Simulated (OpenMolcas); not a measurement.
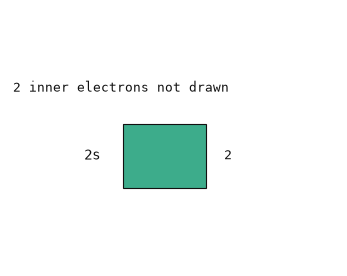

**Figure 1.** The outer shells of the leading configuration of the lowest level: a box for each of the 2l + 1 orbitals, shaded by the share of the shell that is filled, with the electron count at the right.

# Run report: Be, multiconfigurational calculation

- system: Be.
- method: state-averaged SS-CASPT2, IPEA shift 0.6, imaginary shift 0.25 hartree, closed shells 1s correlated, active space 2 electrons in the shells 2s 2p 3s 3p, basis ANO-R3, X2C scalar Hamiltonian, spin-orbit coupling by RASSI with atomic mean-field integrals (OpenMolcas)

The input:
```
&GATEWAY
Coord
1

Be 0.0 0.0 0.0
Basis=ANO-R3
Group=XYZ
NoMove
AngMom=0.0 0.0 0.0
AMFI
&SEWARD
&RASSCF
FileOrb=start.orb
Symmetry=1
Spin=3
nActEl=2 0 0
Inactive=1 0
Ras2=1 3
CIRoot=3 3 1
SDav=3
CIMx=300
Iter=120 100
PrWF=0.3
OrbListing=Nothing
MaxOrb=0
Atom
>>> COPY $Project.JobIph JOBPRE
&RASSCF
FileOrb=start.orb
Symmetry=1
Spin=1
nActEl=2 0 0
Inactive=1 0
Ras2=2 6
CIRoot=6 6 1
SDav=24
CIMx=300
Iter=120 100
PrWF=0.3
OrbListing=Nothing
MaxOrb=0
Atom
>>> COPY $Project.JobIph JOB001
&RASSCF
FileOrb=start.orb
Symmetry=1
Spin=3
nActEl=2 0 0
Inactive=1 0
Ras2=2 6
CIRoot=15 15 1
SDav=16
CIMx=300
Iter=120 100
PrWF=0.3
OrbListing=Nothing
MaxOrb=0
Atom
CIOnly
>>> COPY $Project.JobIph JOB002
&RASSCF
FileOrb=start.orb
Symmetry=2
Spin=1
nActEl=2 0 0
Inactive=1 0
Ras2=2 6
CIRoot=3 3 1
SDav=12
CIMx=300
Iter=120 100
PrWF=0.3
OrbListing=Nothing
MaxOrb=0
Atom
>>> COPY $Project.JobIph JOB003
&RASSCF
FileOrb=start.orb
Symmetry=2
Spin=3
nActEl=2 0 0
Inactive=1 0
Ras2=2 6
CIRoot=12 12 1
SDav=12
CIMx=300
Iter=120 100
PrWF=0.3
OrbListing=Nothing
MaxOrb=0
Atom
CIOnly
>>> COPY $Project.JobIph JOB004
&RASSI
NrOfJobIphs=4 6 3 3 3
1 2 3 4 5 6
1 2 3
1 2 3
1 2 3
IphNames
JOB001
JOB002
JOB003
JOB004
EJob
SpinOrbit
DIPRint=1.0
SOCoupling=1000.0
Subsets=2
MEES
Property=10
'ANGMOM' 1 'ANGMOM' 2 'ANGMOM' 3 'MLTPL  1' 1 'MLTPL  1' 2 'MLTPL  1' 3
'AMFI' 1 'AMFI' 2 'AMFI' 3 'MLTPL  2' 6
SOProperty=3
'ANGMOM' 1 'ANGMOM' 2 'ANGMOM' 3
>>> COPY JOB001 $Project.JobIph
&CASPT2
Multistate=6 1 2 3 4 5 6
NoMult
Frozen=0 0
IPEA=0.6
Imaginary=0.25
MaxIter=60
WThr=0.0 0.3 0.05
PrWF=0.5
NoMix
>>> COPY JOB002 $Project.JobIph
&CASPT2
Multistate=3 1 2 3
NoMult
Frozen=0 0
IPEA=0.6
Imaginary=0.25
MaxIter=60
WThr=0.0 0.3 0.05
PrWF=0.5
NoMix
>>> COPY JOB003 $Project.JobIph
&CASPT2
Multistate=3 1 2 3
NoMult
Frozen=0 0
IPEA=0.6
Imaginary=0.25
MaxIter=60
WThr=0.0 0.3 0.05
PrWF=0.5
NoMix
>>> COPY JOB004 $Project.JobIph
&CASPT2
Multistate=3 1 2 3
NoMult
Frozen=0 0
IPEA=0.6
Imaginary=0.25
MaxIter=60
WThr=0.0 0.3 0.05
PrWF=0.5
NoMix
```

The file start.orb holds starting orbitals from an earlier step. A driver script formed the levels outside the program, from RASSI's spin-orbit matrix and the CASPT2 energies (for multi-state variants, the effective Hamiltonian), averaged over the components of each term or state. The log and the time are those of the CASPT2 step.

Hardware: 1 CPU thread, shared host.

Launched with:
```bash
OMP_NUM_THREADS=1 MOLCAS_MEM=2252 MOLCAS_PROJECT=a pymolcas a.inp > a.log  # once for each step of the input, in one work folder
```

The program's output (extracts):
```
--- CASPT2 ---
Orbital specifications:
      -----------------------

      Symmetry species                           1   2
                                                ag  au
      Frozen orbitals                            0   0
      Inactive orbitals                          1   0
      Active orbitals                            2   6
      Secondary orbitals                        12  13
      Deleted orbitals                           0   0
      Number of basis functions                 15  19
Type of calculation                        SS-CASPT2
      Fock operator                              state-specific
      IPEA shift                                 0.60
      Real shift                                 0.00
      Imaginary shift                            0.25
      The input orbitals will be transformed to quasi-canonical
Reference energy:         -14.6189985551
      E2 (Non-variational):      -0.0376062805
      Shift correction:          -0.0000218070
      E2 (Variational):          -0.0376280875
      Total energy:             -14.6566266426
      Residual norm:              0.0000000995
      Reference weight:           0.99779
      Contributions to the CASPT2 correlation energy
      Active & Virtual Only:         -0.0015163412
      One Inactive Excited:          -0.0040014853
      Two Inactive Excited:          -0.0320884540
Reference energy:         -14.3010242235
      E2 (Non-variational):      -0.0608233012
      Shift correction:          -0.0034569708
      E2 (Variational):          -0.0642802721
      Total energy:             -14.3653044956
      Residual norm:              0.0000008305
      Reference weight:           0.96898
      Contributions to the CASPT2 correlation energy
      Active & Virtual Only:         -0.0241798145
      One Inactive Excited:          -0.0034433308
      Two Inactive Excited:          -0.0332001559
::    CASPT2 Root  1     Total energy:    -14.65662664
::    CASPT2 Root  2     Total energy:    -14.36530450
::    CASPT2 Root  3     Total energy:    -14.36530555
::    CASPT2 Root  4     Total energy:    -14.36530502
::    CASPT2 Root  5     Total energy:    -14.36530669
::    CASPT2 Root  6     Total energy:    -14.36531165
--- CASPT2 ---
Orbital specifications:
      -----------------------

      Symmetry species                           1   2
                                                ag  au
      Frozen orbitals                            0   0
      Inactive orbitals                          1   0
      Active orbitals                            2   6
      Secondary orbitals                        12  13
      Deleted orbitals                           0   0
      Number of basis functions                 15  19
Type of calculation                        SS-CASPT2
      Fock operator                              state-specific
      IPEA shift                                 0.60
      Real shift                                 0.00
      Imaginary shift                            0.25
      The input orbitals will be transformed to quasi-canonical
Reference energy:         -14.3350735600
      E2 (Non-variational):      -0.0412678354
      Shift correction:          -0.0001883467
      E2 (Variational):          -0.0414561821
      Total energy:             -14.3765297421
      Residual norm:              0.0000003699
      Reference weight:           0.99495
      Contributions to the CASPT2 correlation energy
      Active & Virtual Only:         -0.0044138938
      One Inactive Excited:          -0.0036654296
      Two Inactive Excited:          -0.0331885119
Reference energy:         -14.3350735600
      E2 (Non-variational):      -0.0412674492
      Shift correction:          -0.0001883444
      E2 (Variational):          -0.0414557937
      Total energy:             -14.3765293537
      Residual norm:              0.0000003691
      Reference weight:           0.99495
      Contributions to the CASPT2 correlation energy
      Active & Virtual Only:         -0.0044139116
      One Inactive Excited:          -0.0036650261
      Two Inactive Excited:          -0.0331885115
::    CASPT2 Root  1     Total energy:    -14.37652974
::    CASPT2 Root  2     Total energy:    -14.37652935
::    CASPT2 Root  3     Total energy:    -14.37652965
--- CASPT2 ---
Orbital specifications:
      -----------------------

      Symmetry species                           1   2
                                                ag  au
      Frozen orbitals                            0   0
      Inactive orbitals                          1   0
      Active orbitals                            2   6
      Secondary orbitals                        12  13
      Deleted orbitals                           0   0
      Number of basis functions                 15  19
Type of calculation                        SS-CASPT2
      Fock operator                              state-specific
      IPEA shift                                 0.60
      Real shift                                 0.00
      Imaginary shift                            0.25
      The input orbitals will be transformed to quasi-canonical
Reference energy:         -14.3791554021
      E2 (Non-variational):      -0.0610309064
      Shift correction:          -0.0018441127
      E2 (Variational):          -0.0628750191
      Total energy:             -14.4420304211
      Residual norm:              0.0000001258
      Reference weight:           0.97531
      Contributions to the CASPT2 correlation energy
      Active & Virtual Only:         -0.0239733642
      One Inactive Excited:          -0.0045183433
      Two Inactive Excited:          -0.0325391989
Reference energy:         -14.3791554021
      E2 (Non-variational):      -0.0610309235
      Shift correction:          -0.0018441185
      E2 (Variational):          -0.0628750420
      Total energy:             -14.4420304441
      Residual norm:              0.0000001258
      Reference weight:           0.97531
      Contributions to the CASPT2 correlation energy
      Active & Virtual Only:         -0.0239733815
      One Inactive Excited:          -0.0045183431
      Two Inactive Excited:          -0.0325391989
::    CASPT2 Root  1     Total energy:    -14.44203042
::    CASPT2 Root  2     Total energy:    -14.44203044
::    CASPT2 Root  3     Total energy:    -14.44203044
--- CASPT2 ---
Orbital specifications:
      -----------------------

      Symmetry species                           1   2
                                                ag  au
      Frozen orbitals                            0   0
      Inactive orbitals                          1   0
      Active orbitals                            2   6
      Secondary orbitals                        12  13
      Deleted orbitals                           0   0
      Number of basis functions                 15  19
Type of calculation                        SS-CASPT2
      Fock operator                              state-specific
      IPEA shift                                 0.60
      Real shift                                 0.00
      Imaginary shift                            0.25
      The input orbitals will be transformed to quasi-canonical
Reference energy:         -14.5105299942
      E2 (Non-variational):      -0.0417850382
      Shift correction:          -0.0003291541
      E2 (Variational):          -0.0421141923
      Total energy:             -14.5526441865
      Residual norm:              0.0000001464
      Reference weight:           0.99377
      Contributions to the CASPT2 correlation energy
      Active & Virtual Only:         -0.0054535815
      One Inactive Excited:          -0.0038560535
      Two Inactive Excited:          -0.0324754031
Reference energy:         -14.5105299942
      E2 (Non-variational):      -0.0417850346
      Shift correction:          -0.0003291534
      E2 (Variational):          -0.0421141880
      Total energy:             -14.5526441822
      Residual norm:              0.0000001464
      Reference weight:           0.99377
      Contributions to the CASPT2 correlation energy
      Active & Virtual Only:         -0.0054535780
      One Inactive Excited:          -0.0038560534
      Two Inactive Excited:          -0.0324754031
::    CASPT2 Root  1     Total energy:    -14.55264419
::    CASPT2 Root  2     Total energy:    -14.55264418
::    CASPT2 Root  3     Total energy:    -14.55264419
```

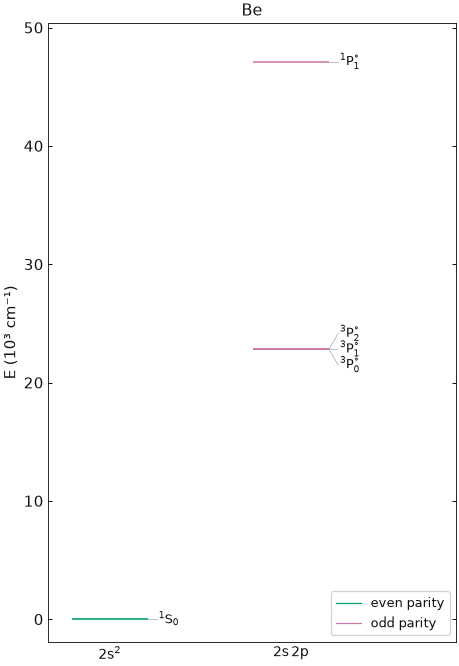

**Figure 2.** Level diagram of neutral beryllium. The lowest level is 2s² ¹S₀. The first excited level, 2s 2p ³P°₀, lies at 22,800 cm⁻¹. It is also the lowest level of opposite parity. The leading LS term holds 100 % of a level on average.

```
Configuration  Level  E (cm⁻¹)
          2s²    ¹S₀         0
        2s 2p   ³P°₀    22,820
        2s 2p   ³P°₁    22,820
        2s 2p   ³P°₂    22,820
        2s 2p   ¹P°₁    47,100
```

Results in brief:

- outcome: converged
- lowest level: 2s² ¹S₀
- first excited level: 2s 2p ³P°₀, 22,819 cm⁻¹ (measured: 21,978)
- energy of the lowest spin-free term: −14.65663 hartree
- energy of the lowest spin-orbit level: −14.65663 hartree
- CASPT2 correlation energy: −0.0376 hartree
- largest spread among components of a term: 1.6 cm⁻¹
- lowest reference weight: 0.969
- wall time: 2.1 s

Notes:

To bear in mind: extra active shells serve correlation only, their own levels not computed; only configurations of the active space are included.
